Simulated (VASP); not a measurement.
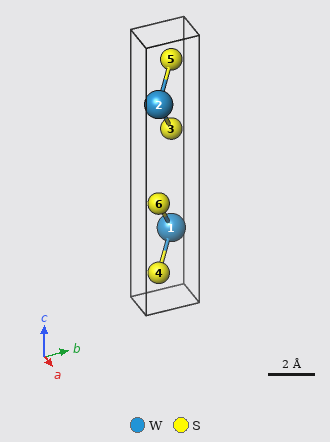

Fig. 1: The starting structure (ball-and-stick view of the cell of the calculation, seen slightly off an axis; atoms are numbered from 1 in the order of the input).

**Run report: WS2, geometry relaxation (part 1 of 3)**

WS2 (P6₃/mmc, 6 atoms in the cell), computed with Kohn-Sham DFT of a periodic cell, PBE with D3(BJ), VASP PAW PBE potentials, recommended, no spin polarisation (VASP 6.6.1).

The structure derives from an entry of the Crystallography Open Database.

### INCAR
```
ALGO = Normal
EDIFF = 1E-7
EDIFFG = -0.005
ENCUT = 600
GGA = PE
IBRION = 2
ISIF = 3
ISMEAR = 0
IVDW = 12
KPAR = 8
LASPH = True
LCHARG = False
LREAL = False
LWAVE = False
NELM = 80
NSW = 90
PREC = Accurate
SIGMA = 0.03
```

### KPOINTS
```
k-points
0
Gamma
  12 12 3
```

### POSCAR
```
WS2                                     
1.0
    3.1550962680     -0.0000000000     -0.0000000000
   -1.5775481340      2.7323935155      0.0000000000
    0.0000000000      0.0000000000     12.1413694369
  W               S             
     2     4
Direct
     0.3333333300000021    0.6666666699999979    0.2500000000000000
     0.6666666699999979    0.3333333300000021    0.7500000000000000
     0.3333333300000021    0.6666666699999979    0.6203170165348498
     0.6666666699999979    0.3333333300000021    0.1203170165348498
     0.3333333300000021    0.6666666699999979    0.8796829834651502
     0.6666666699999979    0.3333333300000021    0.3796829834651502
```

Hardware: 8 threads of Intel Xeon (Sapphire Rapids), 176 GiB of memory available, shared host.

Launch command:
```bash
cat potpaw_PBE.64/W_sv/POTCAR potpaw_PBE.64/S/POTCAR > POTCAR
mpirun -np 8 vasp_std > vasp.out
```

### OSZICAR
```
N       E                     dE             d eps       ncg     rms          rms(c)
DAV:   1     0.558861963788E+03    0.55886E+03   -0.31275E+04  2580   0.187E+03
DAV:   2    -0.121745968175E+02   -0.57104E+03   -0.55857E+03  2762   0.481E+02
DAV:   3    -0.489297528516E+02   -0.36755E+02   -0.36122E+02  3012   0.108E+02
DAV:   4    -0.498501589267E+02   -0.92041E+00   -0.91718E+00  2863   0.176E+01
DAV:   5    -0.498759928171E+02   -0.25834E-01   -0.25822E-01  2956   0.296E+00    0.382E+01
DAV:   6    -0.475414898331E+02    0.23345E+01   -0.14046E+01  2739   0.217E+01    0.171E+01
DAV:   7    -0.473102788281E+02    0.23121E+00   -0.38703E+00  2733   0.910E+00    0.637E+00
DAV:   8    -0.471929250512E+02    0.11735E+00   -0.60234E-01  3057   0.460E+00    0.207E+00
DAV:   9    -0.471950870283E+02   -0.21620E-02   -0.59833E-02  3285   0.127E+00    0.102E+00
DAV:  10    -0.471930573471E+02    0.20297E-02   -0.30845E-02  2955   0.108E+00    0.310E-01
DAV:  11    -0.471927616593E+02    0.29569E-03   -0.49580E-03  2882   0.427E-01    0.146E-01
DAV:  12    -0.471927199213E+02    0.41738E-04   -0.21479E-04  2917   0.959E-02    0.710E-02
DAV:  13    -0.471927261282E+02   -0.62069E-05   -0.12714E-04  2984   0.609E-02    0.250E-02
DAV:  14    -0.471927276200E+02   -0.14918E-05   -0.76267E-06  2982   0.155E-02    0.141E-02
DAV:  15    -0.471927276076E+02    0.12424E-07   -0.66039E-07  2575   0.485E-03
   1 F= -.49801631E+02 E0= -.49801631E+02  d E =-.498016E+02
       N       E                     dE             d eps       ncg     rms          rms(c)
DAV:   1    -0.471897232421E+02    0.30044E-02   -0.15794E-02  2707   0.110E+00    0.308E-01
DAV:   2    -0.471892721505E+02    0.45109E-03   -0.18689E-03  2894   0.315E-01    0.896E-02
DAV:   3    -0.471891676043E+02    0.10455E-03   -0.37501E-04  3028   0.943E-02    0.350E-02
DAV:   4    -0.471891552193E+02    0.12385E-04   -0.59391E-05  2939   0.488E-02    0.230E-02
DAV:   5    -0.471891562206E+02   -0.10013E-05   -0.10173E-05  3172   0.202E-02    0.200E-02
DAV:   6    -0.471891581186E+02   -0.18979E-05   -0.39828E-06  2940   0.107E-02    0.390E-03
DAV:   7    -0.471891582723E+02   -0.15374E-06   -0.10727E-06  2846   0.725E-03    0.261E-03
DAV:   8    -0.471891582630E+02    0.93623E-08   -0.37404E-08  1906   0.150E-03
   2 F= -.49801607E+02 E0= -.49801607E+02  d E =0.230658E-04
       N       E                     dE             d eps       ncg     rms          rms(c)
DAV:   1    -0.471915585875E+02   -0.24003E-02   -0.58243E-03  2629   0.671E-01    0.187E-01
DAV:   2    -0.471913940008E+02    0.16459E-03   -0.68550E-04  2810   0.191E-01    0.545E-02
DAV:   3    -0.471913551754E+02    0.38825E-04   -0.13578E-04  3016   0.572E-02    0.211E-02
DAV:   4    -0.471913493305E+02    0.58449E-05   -0.21304E-05  2882   0.292E-02    0.139E-02
DAV:   5    -0.471913473534E+02    0.19772E-05   -0.36819E-06  3139   0.121E-02    0.120E-02
DAV:   6    -0.471913456054E+02    0.17480E-05   -0.14555E-06  2621   0.649E-03    0.243E-03
DAV:   7    -0.471913453691E+02    0.23626E-06   -0.37838E-07  2187   0.459E-03    0.130E-03
DAV:   8    -0.471913453842E+02   -0.15084E-07   -0.37873E-08  1661   0.166E-03
   3 F= -.49801646E+02 E0= -.49801646E+02  d E =-.151726E-04
       N       E                     dE             d eps       ncg     rms          rms(c)
DAV:   1    -0.471914612070E+02   -0.11584E-03   -0.16370E-05  2664   0.357E-02    0.982E-03
DAV:   2    -0.471914608196E+02    0.38748E-06   -0.18679E-06  2823   0.997E-03    0.284E-03
DAV:   3    -0.471914606997E+02    0.11988E-06   -0.36789E-07  2353   0.302E-03    0.113E-03
DAV:   4    -0.471914606412E+02    0.58475E-07   -0.50530E-08  1542   0.157E-03
   4 F= -.49801646E+02 E0= -.49801646E+02  d E =-.153099E-04
       N       E                     dE             d eps       ncg     rms          rms(c)
DAV:   1    -0.471915449477E+02   -0.84248E-04   -0.84660E-06  2636   0.257E-02    0.679E-03
DAV:   2    -0.471915447068E+02    0.24088E-06   -0.94279E-07  2811   0.715E-03    0.185E-03
DAV:   3    -0.471915446095E+02    0.97325E-07   -0.17019E-07  1541   0.222E-03
   5 F= -.49801646E+02 E0= -.49801646E+02  d E =-.151861E-04
       N       E                     dE             d eps       ncg     rms          rms(c)
DAV:   1    -0.471912754142E+02    0.26929E-03   -0.96195E-04  2503   0.226E-01    0.309E-02
DAV:   2    -0.471912551548E+02    0.20259E-04   -0.82680E-05  2750   0.486E-02    0.173E-02
DAV:   3    -0.471912512061E+02    0.39487E-05   -0.10868E-05  2860   0.207E-02    0.893E-03
DAV:   4    -0.471912501362E+02    0.10699E-05   -0.20364E-06  2831   0.805E-03    0.681E-03
DAV:   5    -0.471912502129E+02   -0.76717E-07   -0.67298E-07  2600   0.457E-03
   6 F= -.49801649E+02 E0= -.49801649E+02  d E =-.360004E-05
```

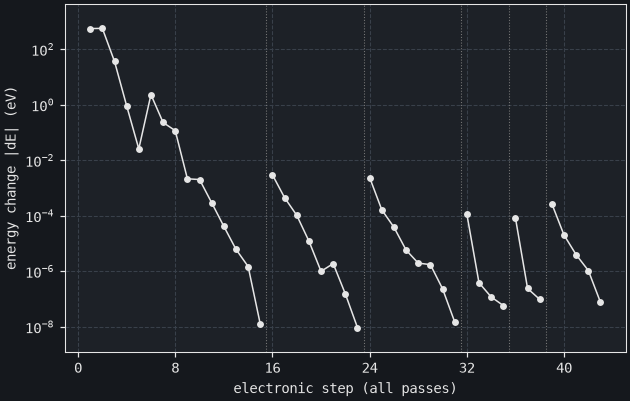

Fig. 2: Convergence of the self-consistent field: energy change |dE| against the electronic step. Each stretch between dotted lines is the SCF of one geometry step of a relaxation. The 6 ionic steps take 3 to 15 electronic steps each. The density is held fixed in the first few steps, and dE rises again when its update begins.

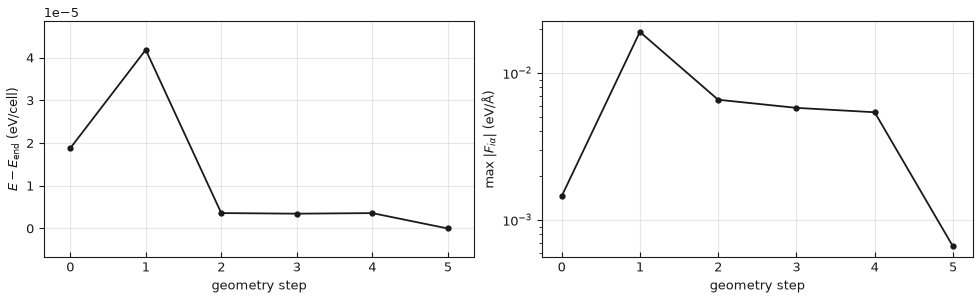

Fig. 3: Progress of the relaxation, step by step (steps are counted from 0). Over 5 geometry steps the energy falls by next to nothing (0.0 meV per cell of the calculation). Largest force component: 0.0014 eV/Å at the start, 0.00066 eV/Å at the end. The atoms keep their places relative to the cell (all moves are under 0.005 Å). The volume changes by −0.1 %, with a = b 3.155 → 3.154 Å (0.0 %), c 12.141 → 12.142 Å (0.0 %). The space group stays P6_3/mmc (No. 194). (Atoms are counted from 1 in the order of the input.)

### Parts of OUTCAR
```
EDIFF = 1E-7
   EDIFFG = -0.005
   ENCUT = 600
   GGA = PE
   IBRION = 2
   ISIF = 3
   ISMEAR = 0
   IVDW = 12
   LASPH = True
   LREAL = False
   NELM = 80
   NSW = 90
   PREC = Accurate
 IVDW          = 12
 VDW_S6        =  1.00000000  s6, scaling of the dipole-dipole dispersion
 VDW_S8        =  0.78750002  s8, scaling of the dipole-quadrupole dispersion
 VDW_A1        =  0.42890000  a1, scaling of the critical radii
 VDW_A2        =  4.44070005  a2, offset of the critical radii
 VDW_RADIUS    = 50.20216178  two-body interaction cutoff (in Angstroms)
 VDW_CNRADIUS  = 21.16708996  CN, coordination number cutoff (in Angstroms)

 ion  position               nearest neighbor table
   1  0.333  0.667  0.250-   4 2.41   6 2.41   4 2.41   6 2.41   4 2.41   6 2.41
   2  0.667  0.333  0.750-   3 2.41   5 2.41   3 2.41   5 2.41   3 2.41   5 2.41
   3  0.333  0.667  0.620-   2 2.41   2 2.41   2 2.41
   4  0.667  0.333  0.120-   1 2.41   1 2.41   1 2.41
   5  0.333  0.667  0.880-   2 2.41   2 2.41   2 2.41
   6  0.667  0.333  0.380-   1 2.41   1 2.41   1 2.41

  LATTYP: Found a hexagonal cell.
 ALAT       =     3.1550962680
 C/A-ratio  =     3.8481771729

  Lattice vectors:

 A1 = (   3.1550962680,   0.0000000000,   0.0000000000)
 A2 = (  -1.5775481340,   2.7323935155,   0.0000000000)
 A3 = (   0.0000000000,   0.0000000000,  12.1413694369)

Analysis of symmetry for initial positions (statically):
=====================================================================
 Subroutine PRICEL returns:
 Original cell was already a primitive cell.

 Routine SETGRP: Setting up the symmetry group for a
 hexagonal supercell.

 Subroutine GETGRP returns: Found 24 space group operations
 (whereof 12 operations were pure point group operations)
 out of a pool of 24 trial point group operations.

The static configuration has the point symmetry D_3d.
 The point group associated with its full space group is D_6h.

Analysis of symmetry for dynamics (positions and initial velocities):
=====================================================================
 Subroutine PRICEL returns:
 Original cell was already a primitive cell.

 Routine SETGRP: Setting up the symmetry group for a
 hexagonal supercell.

 Subroutine GETGRP returns: Found 24 space group operations
 (whereof 12 operations were pure point group operations)
 out of a pool of 24 trial point group operations.

The dynamic configuration has the point symmetry D_3d.
 The point group associated with its full space group is D_6h.

 Subroutine INISYM returns: Found 24 space group operations
 (whereof 12 operations are pure point group operations),
 and found     1 'primitive' translations

----------------------------------------------------------------------------------------

                                     Primitive cell

  volume of cell :     104.6703

  direct lattice vectors                    reciprocal lattice vectors
     3.155096268  0.000000000  0.000000000     0.316947540  0.182989748  0.000000000
    -1.577548134  2.732393516  0.000000000     0.000000000  0.365979495  0.000000000
     0.000000000  0.000000000 12.141369437     0.000000000  0.000000000  0.082363032

  length of vectors
     3.155096268  3.155096265 12.141369437     0.365979495  0.365979495  0.082363032

  position of ions in fractional coordinates (direct lattice)
     0.333333330  0.666666670  0.250000000
     0.666666670  0.333333330  0.750000000
     0.333333330  0.666666670  0.620317017
     0.666666670  0.333333330  0.120317017
     0.333333330  0.666666670  0.879682983
     0.666666670  0.333333330  0.379682983

  ion indices of the primitive-cell ions
   primitive index   ion index
                 1           1
                 2           2
                 3           3
                 4           4
                 5           5
                 6           6

----------------------------------------------------------------------------------------

 KPOINTS: k-points

Automatic generation of k-mesh.
 Grid dimensions read from file:
 generate k-points for:   12   12    3

 Generating k-lattice:

  Cartesian coordinates                     Fractional coordinates (reciprocal lattice)
     0.026412295  0.015249146  0.000000000     0.083333333  0.000000000  0.000000000
     0.000000000  0.030498291  0.000000000     0.000000000  0.083333333  0.000000000
     0.000000000  0.000000000  0.027454344     0.000000000  0.000000000  0.333333333

  Length of vectors
     0.030498291  0.030498291  0.027454344

  Shift w.r.t. Gamma in fractional coordinates (k-lattice)
     0.000000000  0.000000000  0.000000000

 Subroutine IBZKPT returns following result:
 ===========================================

 Found     38 irreducible k-points:

 Following reciprocal coordinates:
            Coordinates               Weight
  0.000000  0.000000  0.000000      1.000000
  0.083333  0.000000  0.000000      6.000000
  0.166667  0.000000  0.000000      6.000000
  0.250000  0.000000  0.000000      6.000000
  0.333333 -0.000000  0.000000      6.000000
  0.416667 -0.000000  0.000000      6.000000
  0.500000  0.000000  0.000000      3.000000
  0.083333  0.083333  0.000000      6.000000
  0.166667  0.083333  0.000000     12.000000
  0.250000  0.083333  0.000000     12.000000
  0.333333  0.083333  0.000000     12.000000
  0.416667  0.083333  0.000000     12.000000
  0.166667  0.166667  0.000000      6.000000
  0.250000  0.166667  0.000000     12.000000
  0.333333  0.166667  0.000000     12.000000
  0.416667  0.166667  0.000000      6.000000
  0.250000  0.250000  0.000000      6.000000
  0.333333  0.250000  0.000000     12.000000
  0.333333  0.333333  0.000000      2.000000
  0.000000  0.000000  0.333333      2.000000
  0.083333  0.000000  0.333333     12.000000
  0.166667  0.000000  0.333333     12.000000
  0.250000  0.000000  0.333333     12.000000
  0.333333 -0.000000  0.333333     12.000000
 [... further k-points ...]
```

Cost: the PBE+D3(BJ) cell relaxation behind this (6 atoms in its input) took 1.7 min (wall time) on 8 MPI ranks of Intel Xeon Platinum 8488C (Sapphire Rapids). The machine was shared with other jobs.
